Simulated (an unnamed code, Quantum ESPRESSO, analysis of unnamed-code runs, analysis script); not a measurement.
# V_N (site 2) in Be3N2 (P6_3/mmc): one cell, two programs (unnamed code and Quantum ESPRESSO), part 2 of 2

Aim: the levels of V_N (site 2) in Be3N2 (P6_3/mmc) from two independent programs, on the same model: a cell of 120 host atoms with 1 N taken out. One script applies the same correction to both.

The unnamed code and Quantum ESPRESSO ; two programs on one cell.

So far: The starting structure; the unnamed code: the charge states.

### 3. Quantum ESPRESSO: the charge states

Level of this step: Quantum ESPRESSO plane-wave DFT, PBEsol, GBRV 1.5 PBEsol potentials; relaxation of all atoms of a defect supercell at fixed charge in a uniform background (Quantum ESPRESSO).

Each charge needs its own total energy at its own relaxed structure. Quantum ESPRESSO starts from the structures that the unnamed code relaxed in the same cell. A uniform background keeps charged cells neutral.

Method: Quantum ESPRESSO plane-wave DFT, PBEsol, GBRV 1.5 PBEsol potentials. One state in full; the table below says how the others differ.

pw.in reads:

```
&CONTROL
  calculation = 'relax'
  prefix = 'pwscf'
  outdir = './tmp'
  pseudo_dir = './pseudo'
  tprnfor = .true.
  disk_io = 'low'
  nstep = 70
  forc_conv_thr = 0.00078
  etot_conv_thr = 0.0001
/
&SYSTEM
  ibrav = 0
  nat = 119
  ntyp = 2
  ecutwfc = 40
  ecutrho = 324
  nbnd = 265
  occupations = 'fixed'
  tot_charge = 1
  nosym = .true.
/
&ELECTRONS
  conv_thr = 1d-07
  electron_maxstep = 100
  mixing_beta = 0.5
/
&IONS
  ion_dynamics = 'bfgs'
/
ATOMIC_SPECIES
Be     9.0122 be_pbesol_v1.4.uspp.F.UPF
N     14.0070 n_pbesol_v1.2.uspp.F.UPF
CELL_PARAMETERS angstrom
   8.5162338972    4.9168499798    0.0000000000
  -8.5162338972    4.9168499798    0.0000000000
   0.0000000000    0.0000000000    9.7126053568
ATOMIC_POSITIONS crystal
Be     0.0026802847    0.3344423860    0.0783435272
Be     0.1685192614    0.1692175178    0.0783554282
[... 27 atom lines left out ...]
N      0.3350599514    0.3369346103    0.7496711187
[... 17 atom lines left out ...]
Be     0.3368428463    0.6668858027    0.7308765930
[... 10 atom lines left out ...]
N      0.1707064659    0.5014542235    0.7496912187
N      0.3361536960    0.8322531739    0.7503092485
[... 28 atom lines left out ...]
N      0.6649490262   -0.0032760758    0.7502506535
[... 4 atom lines left out ...]
Be     0.5071552220    0.6740317154    0.5664312760
[... 2 atom lines left out ...]
Be     0.4939631774    0.6599476195    0.9341202924
[... 8 atom lines left out ...]
Be     0.5004814034    0.5026669588    0.7282340120
Be     0.6641639649    0.8305512112    0.7716818144
[... 2 atom lines left out ...]
N      0.6635478756    0.8298559174   -0.0119542653
[... 7 atom lines left out ...]
N      0.6659074997    0.5024864204    0.7502868584
N      0.8303154912    0.8312324600    0.7502216839
K_POINTS crystal
1
0.25 0.25 0.25 1.0
```

pp_potential.in reads:

```
&INPUTPP
  prefix = 'pwscf'
  outdir = './tmp'
  filplot = 'potential.dat'
  plot_num = 11
/
&PLOT
  nfile = 1
  filepp(1) = 'potential.dat'
  iflag = 3
  output_format = 6
  fileout = 'potential.cube'
/
```

On the command line:

```
$ OMP_NUM_THREADS=1 mpirun -n 4 pw.x -in pw.in > pw.out
$ OMP_NUM_THREADS=1 mpirun -n 4 pp.x -in pp_potential.in > pp_potential.out
```

Log:

```text
[shortened: banners, details of potentials and solvers, and blank lines are left out]
     one sub-group per band group will be used
     scalapack distributed-memory algorithm (size of sub-group:  2*  2 procs)
     bravais-lattice index     =            0
     lattice parameter (alat)  =      18.5830  a.u.
     unit-cell volume          =    5489.0461 (a.u.)^3
     number of atoms/cell      =          119
     number of atomic types    =            2
     number of electrons       =       522.00
     number of Kohn-Sham states=          265
     kinetic-energy cutoff     =      40.0000  Ry
     charge density cutoff     =     324.0000  Ry
     scf convergence threshold =      1.0E-07
     mixing beta               =       0.5000
     number of iterations used =            8  plain     mixing
     energy convergence thresh.=      1.0E-04
     force convergence thresh. =      7.8E-04
     Exchange-correlation= SLA  PW   PSX  PSC
                           (   1   4  10   8   0   0   0)
[...]
new trust radius        =       0.0015187197 bohr
[...]
ATOMIC_POSITIONS (crystal)
Be               0.0026835070        0.3344343094        0.0783122670
[...]
Self-consistent Calculation
[...]
k = 0.0000 0.5000 0.2531 ( 23448 PWs)   bands (ev):
   -89.5811 -89.4292 -89.3733 -89.3677 -89.3599 -89.3525 -89.3497 -89.3466
[...]
highest occupied, lowest unoccupied level (ev):     8.3251   11.7614
!    total energy              =   -2977.77555971 Ry
[...]
convergence has been achieved in   6 iterations
     Forces acting on atoms (cartesian axes, Ry/au):
     atom    1 type  1   force =     0.00011970   -0.00001890    0.00002201
[...]
Total force =     0.002012     Total SCF correction =     0.000027
[...]
bfgs converged in   3 scf cycles and   2 bfgs steps
[...]
End of BFGS Geometry Optimization
     Final energy             =   -2977.7755597125 Ry
[...]
ATOMIC_POSITIONS (crystal)
Be               0.0026905515        0.3344255790        0.0782837760
[...]
JOB DONE.
```

The runs, on 4 MPI ranks of Intel Xeon Platinum 8488C (Sapphire Rapids), shared host:

| charge | moment held (μB) | k-points | occupations | outcome | force calls | largest force component (eV/Å) |
| --- | --- | --- | --- | --- | --- | --- |
| +1 | no spin | one point at (¼, ¼, ¼) | fixed | converged | 3 | 0.015 |
| +3 | no spin | one point at (¼, ¼, ¼) | 0.01 eV wide | converged | 3 | 0.015 |
| +2 | 1 | one point at (¼, ¼, ¼) | fixed | converged | 3 | 0.018 |
| 0 | 1 | one point at (¼, ¼, ¼) | fixed | converged | 1 | 0.019 |

### 4. Corrections

A charged cell interacts with its periodic copies and the background. The energy of a point charge, screened by the host's static dielectric constant, removes the leading part. The potential at far atoms (Gaussian weight of 0.7 Å), less the host's and less the model's, gives a shift, which enters times the charge. Each program has its own host run, band edges and elemental references.

unnamed code, by state, in eV:

| charge | moment (μB) | energy over the host, electrons at the valence top | point-charge term | shift at far sites | its spread | correction |
| --- | --- | --- | --- | --- | --- | --- |
| +1 | 0 | 381.411 | 0.119 | -0.096 | 0.032 | 0.023 |
| +3 | 0 | 380.091 | 1.072 | -0.163 | 0.118 | 0.582 |
| +2 | 1 | 380.926 | 0.476 | -0.130 | 0.079 | 0.216 |
| 0 | 1 | 384.279 | 0.000 | -0.069 | 0.031 | 0.000 |

Quantum ESPRESSO, by state, in eV:

| charge | moment (μB) | energy over the host, electrons at the valence top | point-charge term | shift at far sites | its spread | correction |
| --- | --- | --- | --- | --- | --- | --- |
| +1 | 0 | 276.284 | 0.119 | -0.095 | 0.033 | 0.025 |
| +3 | 0 | 275.016 | 1.072 | -0.155 | 0.116 | 0.606 |
| +2 | 1 | 275.823 | 0.476 | -0.126 | 0.077 | 0.225 |
| 0 | 1 | 279.147 | 0.000 | -0.070 | 0.026 | 0.000 |

### 5. Side by side

Gap and levels in eV, each from its own valence top; in brackets without the correction:

| program | gap | (+3/+2) | (+2/+1) | (+1/0) |
| --- | --- | --- | --- | --- |
| unnamed code | 3.244 | 0.470 (0.836) | 0.291 (0.484) | 2.845 (2.868) |
| Quantum ESPRESSO | 3.242 | 0.426 (0.807) | 0.261 (0.461) | 2.838 (2.862) |

Formation energies in eV, Fermi level at the valence top, the exchanged atoms taken from or given to their elements:

| charge | unnamed code | Quantum ESPRESSO | difference |
| --- | --- | --- | --- |
| +3 | 2.196 | 2.320 | 0.124 |
| +2 | 2.666 | 2.746 | 0.080 |
| +1 | 2.957 | 3.007 | 0.050 |
| 0 | 5.803 | 5.845 | 0.042 |

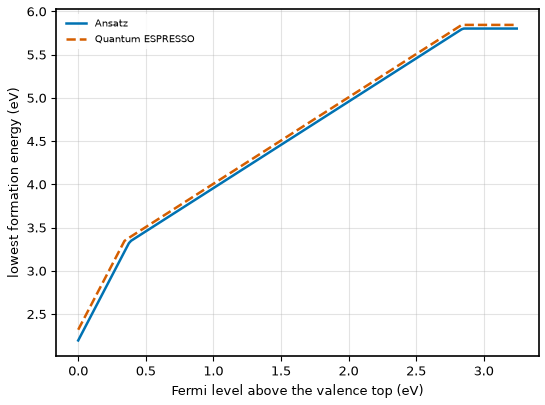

Lowest formation energy against the Fermi level, by program.

### 6. What came out

```json
{
 "difference in the gap": "0.002 eV",
 "largest difference in a level": "0.044 eV",
 "largest difference in a formation energy": "0.124 eV"
}
```

The corrected levels differ by at most 0.044 eV, at (+3/+2), the gaps by 0.002 eV and the formation energies by 0.124 eV. The unnamed code gives (+3/+1) at 0.38 and (+1/0) at 2.85 eV above the valence top, in a gap of 3.24 eV (charges 0 to +3 were run). Quantum ESPRESSO gives (+3/+1) at 0.34 and (+1/0) at 2.84 eV above the valence top, in a gap of 3.24 eV (charges 0 to +3 were run). From the first structures the second relaxations gained under 0.001 eV. The remarks that follow take the numbers of the unnamed code. At charge 0, the lowest that was run, an empty one-electron level stands about 3.1 eV above the valence top, so further levels may lie in the gap at charges that weren't run. The potential shift scatters over the far sites; times the charge that is up to 0.35 eV, a measure of how far the corrections hold. Under Be-rich conditions the lowest formation energy of the charges run is negative for Fermi levels from 0.00 to 0.20 eV. The elemental reference is the N2 molecule, taken at 0 K, with no correction of the binding and no zero-point energy. Core time for the states listed: 23 min with the unnamed code, the first from displaced ideal sites and the others chained to it, on shared hosts. Agreement tests the programs, not the model: both share the functional (unnamed code's PAW files were made with PBE), the cell, the sampling and the correction. Keep in mind: one k-point off the zone centre stands for the whole zone; the host was not tested for a distortion of lower energy; PBEsol makes the gap too small and tends to spread out bound carriers.

[Logs are printed without paths, hosts, clocks, repeated set-up lines and the standing remarks that a program may print on its own settings, such as how far it seeks lower states.]

[Hosts, paths, dates, database ids (printed as entryN), source tags and the programs' standing remarks are cut or masked in the printed files.]

[Where a table of states has a column of steps, it counts the stored structures, which are thinned; the runs took as many ionic steps or more.]

[For some hosts the program warned that the k-mesh of the response run may be too coarse for force constants and the static dielectric constant; such warnings are not shown here.]

[This study's Quantum ESPRESSO runs used version 7.5.]
